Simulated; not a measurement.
# Band structure of W₂C, by element

W₂C, trigonal, space group P3̄m1 (No. 164); a = 3.070 Å and c = 4.678 Å. Calculated with the r²SCAN functional (a plane-wave cutoff of 500 eV and 12 × 12 × 8 k-points). The size of the dots shows how much of each state lies on each element, as shares of the weight projected on atoms.

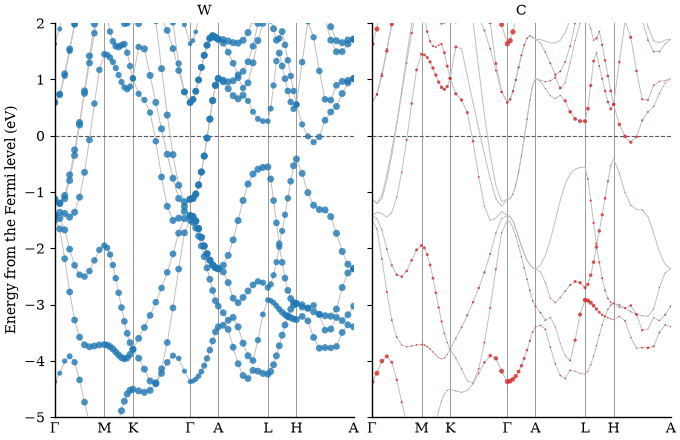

Within 0.3 eV of the Fermi level the states on these lines have 87 % of their weight on W and 13 % on C. The run leaves out spin–orbit coupling, which for W splits and shifts bands noticeably.

The run (SCF, bands and DOS, r2SCAN, W2C, 3 atoms, k-mesh 12×12×8, cutoff 500 eV, dense mesh 24×24×14) took 20 s on 2 threads of Intel Xeon Platinum 8488C (Sapphire Rapids), shared host.
